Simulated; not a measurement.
# Cost against accuracy in the optics of CdF2 (model structure), part 2 of 2

How far do the settings move the optical read-outs of CdF2 (model structure)? The cell was made here by substitution or stacking, whether or not such a phase is known.

DFT, PBE, plane-wave PAW, default files, scalar-relativistic, independent-particle optical response without local fields.

So far. Step 4 (Sum at the mesh points, 15×15×1): The static polarisability hardly moves (0.6194 to 0.6196 Å) and the least direct gap stays at 3.87 eV, in 47 % of the base run's time. Step 5 (Biaxial strain, x +4.0 %, y +4.0 %): The static polarisability goes from 0.619 to 0.637 Å, the least direct gap goes from 3.87 to 3.68 eV and the onset goes from 4.85 to 4.32 eV, at about the same cost.

### 7. Line width, 0.2 eV

The broadening is typed; it stands in for lifetimes and for the finite mesh, and it sets peak heights.

Input file input.yaml:

```yaml
crystal:
  lattice:
    - [3.5531894149, -3.5e-09, 0.0]
    - [1.7765947104, 3.077152296, 0.0]
    - [0.0, 0.0, 16.99]
  atoms:
    - { symbol: Cd, position: [0.6666666667, 0.6666666667, 0.5] }
    - { symbol: F, position: [0.0, 0.0, 0.5585224801] }
    - { symbol: F, position: [0.3333333333, 0.3333333333, 0.4414775199] }
kpoints:
  mp_grid: { grid: [9, 9, 1] }
scf:
  occupations: { method: fixed }
hamiltonian:
  xc: pbe
  pseudopotentials: { kind: paw }
output:
  optics:
    e_range: [0, 15]
    de: 0.05
    sigma: 0.2
    nscf_kmesh: { grid: [15, 15, 1] }
    bands: { spectra_wanted_up_to: 15 }
```

On the command line:

```console
$ dft run input.yaml --threads 4 --pin off --max-ram 8192MiB --backend cpu --events-out ev --progress --plain --runs-dir out
```

Numbers of over 12 decimals in the logs are rounded to 6 here.

The log of the run:

```text
[...]
Crystal: 3 atoms, lattice volume = 185.764 Å³
Basis set: ecut = 420 eV, 3591 PW (Γ)
Bands: 21, of which v1, the nominal top of the filled ones, is band 17 counted from 1 (16 counted from 0)
[...]
k-points: 12 of 81
[...]
SCF 1 converged in 9 iterations: F = -9871.956495 eV  dr2 = 4.45e-13
[...]
SCF converged after 9 iterations
Free energy (F): -9871.956495 eV
[...]
Fermi energy:    -5.602698 eV
[...]
(head of the table of spectra)
# eps_inf(xx yy zz) = 1.458171 1.458171 1.367525
# eps_inf_bands = all
# eps_inf_summed_bands(xx yy zz) = 1.370287 1.370287 1.282338
# eps_inf_completed(xx yy zz) = 1.458171 1.458171 1.367525
# k_sum = mesh_cells
# eps2_relative_error = 0.0005
# eps_inf_relative_error = 0.0052
# f_sum_n_eff(xx yy zz) = 7.170508 7.170508 7.155867 of n_electrons = 34.000000
# f_sum_n_eff_momentum_only(xx yy zz) = 5.290628 5.290628 5.201180
# n_bands = 43
# n_bands_set_by = photon_energy
# valid_up_to_ev = 20.403779
# evaluated_top_ev = 123.900000
# all_electron_strengths = true
# band_completion = completed
# lanczos_steps = 9
# wanted_up_to_ev = 15.000000
# change_inside_cells = 0.0008 (estimated)
```

It took 12 s on 4 threads of Intel Xeon Platinum 8375C at 2.90GHz (Ice Lake), shared host; peak memory 0.95 GiB.

This step gave:

```
static polarisability along x                         : 0.6195 Å
onset (0.5 % absorbance, or the direct gap if higher) : 4.806 eV
strongest absorbance peak                             : 9.463 eV
peak absorbance                                       : 6.991 %
least direct gap on the mesh                          : 3.871 eV
bands summed                                          : 43
spectra valid up to                                   : 20.40 eV
program's estimate of the k-sum error in Im epsilon   : 0.05 %
electrons in the f-sum                                : 7.171
```

The absorbance of the free sheet has structure finer than the step of the table below, so its rows give means over 1 eV, whole bins alone (the curve runs from 0 to 15 eV). Peaks (eV: height): base run 9.5: 7.45, 12.2: 4.77, 13.7: 4.15; line width, 0.2 eV 9.4: 6.98, 12.2: 4.67.

The runs together. Table of absorbance of the free sheet by photon energy; means over each step:

```tsv
photon energy (eV)	base run (%)	line width, 0.2 eV (%)
3	0	0
4	0.0722	0.0732
5	1.49	1.49
6	2.23	2.23
7	2.12	2.12
8	2.65	2.66
9	4.48	4.46
10	3.41	3.43
11	2.20	2.21
12	4.04	4.01
13	3.28	3.30
14	3.70	3.73
```

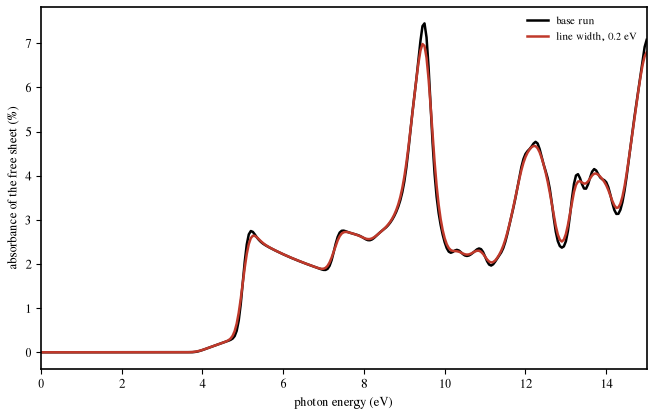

Absorbance of the free sheet against photon energy.

The static polarisability stays at 0.619 Å, the least direct gap stays at 3.87 eV, the onset goes from 4.85 to 4.81 eV and the strongest peak goes from 9.48 to 9.46 eV, at about the same cost.

### 8. Open boundary along the normal

A sheet's results per area should not hang on the cell's height; this step tests that.

input.yaml, as its differences from that of step 7:

```diff
@@ -9,2 +9,3 @@
     - { symbol: F, position: [0.3333333333, 0.3333333333, 0.4414775199] }
+  periodic: [true, true, false]
 kpoints:
@@ -20,3 +21,3 @@
     de: 0.05
-    sigma: 0.2
+    sigma: 0.15
     nscf_kmesh: { grid: [15, 15, 1] }
```

The log of the run:

```text
[...]
Crystal: 3 atoms, lattice volume = 303.708 Å³
Basis set: ecut = 420 eV, 5871 PW (Γ)
Bands: 21, of which v1, the nominal top of the filled ones, is band 17 counted from 1 (16 counted from 0)
[...]
k-points: 12 of 81
[...]
SCF 1 converged in 9 iterations: F = -9871.956578 eV  dr2 = 2.42e-12
[...]
SCF converged after 9 iterations
Free energy (F): -9871.956578 eV
[...]
Fermi energy:    -8.792201 eV
[...]
(head of the table of spectra)
# eps_inf(xx yy zz) = 1.280358 1.280358 1.224907
# eps_inf_bands = all
# eps_inf_summed_bands(xx yy zz) = 1.224409 1.224409 1.170469
# eps_inf_completed(xx yy zz) = 1.280358 1.280358 1.224907
# k_sum = mesh_cells
# eps2_relative_error = 0.0007
# eps_inf_relative_error = 0.0059
# f_sum_n_eff(xx yy zz) = 6.899530 6.899530 6.862710 of n_electrons = 34.000000
# f_sum_n_eff_momentum_only(xx yy zz) = 5.106427 5.106427 4.987132
# n_bands = 51
# n_bands_set_by = photon_energy
# valid_up_to_ev = 19.810512
# evaluated_top_ev = 123.950000
# all_electron_strengths = true
# band_completion = completed
# lanczos_steps = 9
# wanted_up_to_ev = 15.000000
# change_inside_cells = 0.0006 (estimated)
```

The job ended after 19 s (4 threads; peak memory 1.3 GiB).

Numbers from this step:

- static polarisability along x: 0.6197 Å
- onset (0.5 % absorbance, or the direct gap if higher): 4.853 eV
- strongest absorbance peak: 9.478 eV
- peak absorbance: 7.327 %
- bands summed: 51
- spectra valid up to: 19.81 eV
- program's estimate of the k-sum error in Im epsilon: 0.07 %
- electrons in the f-sum: 6.900

The absorbance of the free sheet has structure finer than the step of the table below, so its rows give means over 1 eV, whole bins alone (the curve runs from 0 to 15 eV). Peaks (eV: height): base run 9.5: 7.45, 12.2: 4.77, 13.7: 4.15; open boundary along the normal 5.2: 2.75, 9.5: 7.29, 12.2: 4.81, 13.8: 4.44.

The runs together. The absorbance of the free sheet by photon energy; means over each step:

```tsv
photon energy (eV)	base run (%)	open boundary along the normal (%)
3	0	0
4	0.0722	0.0722
5	1.49	1.49
6	2.23	2.23
7	2.12	2.12
8	2.65	2.65
9	4.48	4.50
10	3.41	3.38
11	2.20	2.31
12	4.04	3.80
13	3.28	3.33
14	3.70	3.79
```

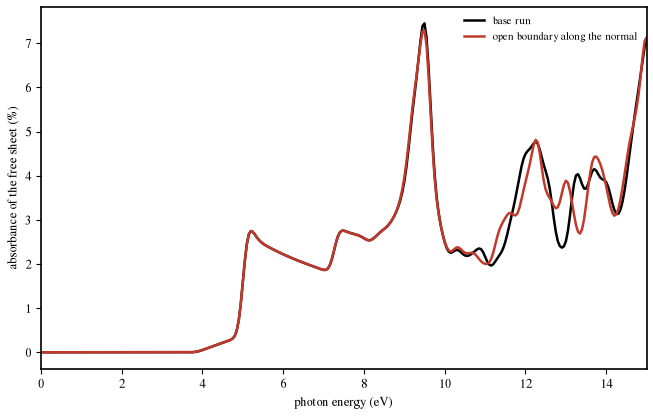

Absorbance of the free sheet against photon energy.

The static polarisability hardly moves (0.6194 to 0.6197 Å), the least direct gap stays at 3.87 eV, the onset stays at 4.85 eV and the strongest peak stays at 9.48 eV, at 1.5 times the base run's time.

### 9. The ladder

Missteps, static runs and runs along another axis are left out of this table.

Times are for 4 threads of Intel Xeon Platinum 8375C at 2.90GHz (Ice Lake), shared host. The series side by side:

```tsv
no.	run	static polarisability along x (Å)	least direct gap on the mesh (eV)	time	memory (GiB)
1	spectrum	0.6194	3.871	12 s	0.96
2	sum at the mesh points, 15×15×1 (k not converged)	0.6196	3.871	5.8 s	0.61
3	biaxial strain, x +4.0 %, y +4.0 %	0.6372	3.680	11 s	0.99
4	line width, 0.2 eV	0.6195	3.871	12 s	0.95
5	open boundary along the normal	0.6197	3.871	19 s	1.3
```

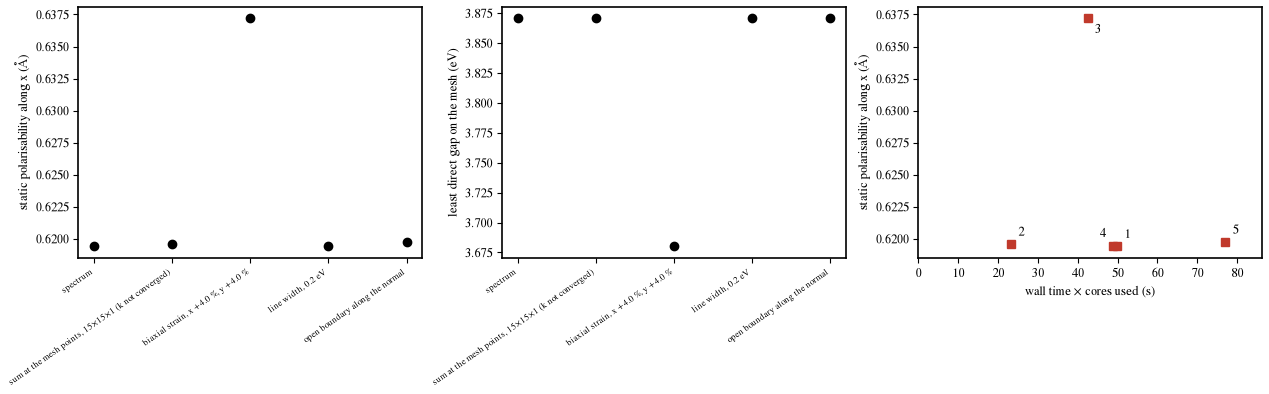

The series as plots; the last panel sets the first result against cost, with the runs numbered as in the table.

### 10. Results

```yaml
static_polarisability_along_x: 0.619 Å
onset_0p5_absorbance_or_the_direct_gap_if_higher: 4.85 eV
strongest_absorbance_peak: 9.48 eV
peak_absorbance: 7.47 %
```

**Reading.** The static polarisability, missteps apart, moves most in “biaxial strain, x +4.0 %, y +4.0 %” (+3 %). It changes by under 1 % in “open boundary along the normal”, “sum at the mesh points, 15×15×1” and “line width, 0.2 eV”. The absorbance passes 0.5 % only at 4.85 eV, 0.98 eV above the least direct gap: the lowest transitions are weak or forbidden for this polarisation, or few states take part. Across the runs of step 9 the static polarisability along x runs from 0.619 Å (spectrum) to 0.637 Å (biaxial strain, x +4.0 %, y +4.0 %), while the wall time spans a factor of 3.3. Excitons and phonon-assisted transitions are missing, and so are local fields; PBE gaps are as a rule too small, which pulls the onset down and the polarisability up. In the base run ε includes the program's bounded estimate of what the bands above those summed add. In the base run the cell is 17.0 Å high, and the in-plane polarisability is (ε − 1) times that height over 4π; a run in another cell uses its own height.

[Logs are printed without paths, hosts, clocks, repeated set-up lines and the standing remarks that a program may print on its own settings, such as how far it seeks lower states.]

[Hosts, paths, dates, database ids (printed as entryN), source tags and the programs' standing remarks are cut or masked in the printed files.]
